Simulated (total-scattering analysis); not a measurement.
# Neighbours in amorphous 67TiO₂–33SnO₂ (mol %)

The sample is amorphous 67TiO₂–33SnO₂ (mol %) at 300 K, 498 atoms in a periodic box. The method: classical molecular dynamics, Morse and Coulomb pair potential with partial charges (Pedone, Malavasi, Menziani, Cormack and Segre, J. Phys. Chem. B 110, 11780 (2006)). The density is 3.99 g/cm³. All curves are averages over 8.0 ps. How it was made: 498 atoms placed at random at 4.56 g/cm³, melted at 3500 K for 8 ps, cooled at 500 K/ps. So fast a quench leaves no time for crystals.

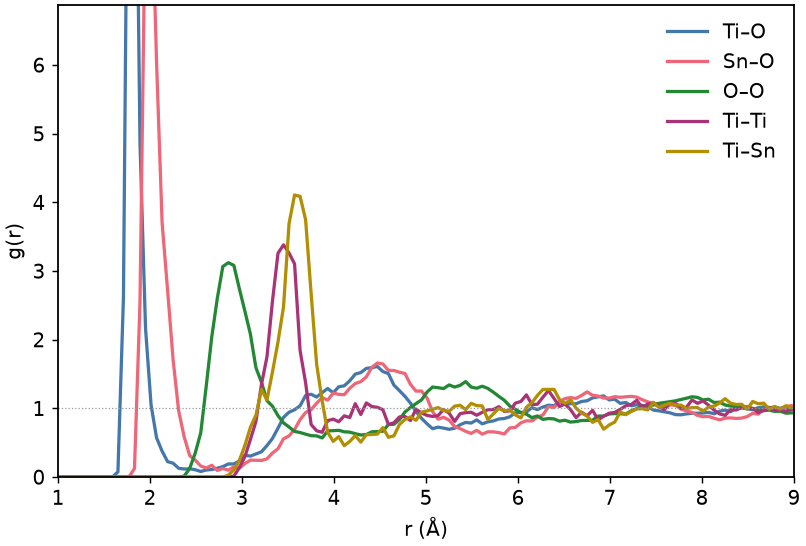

The first peaks of Ti–O and Sn–O run out of the frame, up to g = 12 and 8.9. Sn–Sn is left out.

**How far apart are the nearest Ti–O neighbours?** 1.80 Å, where the Ti–O curve has its first maximum (its top lies above the frame).

**Up to what distance does the first shell of O around Ti reach?** To the first minimum, 2.56 Å.

**Each Ti has 4.35 O neighbours in that shell. The sample holds 22.3 % Ti and 66.7 % O atoms. How many Ti surround each O?** 4.35 × 22.3/66.7 = 1.45, since both counts are of the same pairs.

Unless a measurement is named, the values are calculated.

Cost of the run (LAMMPS, dynamics of 14800 steps in all, Ti111Sn55O332, 498 atoms): 38 s of wall time on 1 thread of Intel Xeon Platinum 8488C (Sapphire Rapids), shared host.
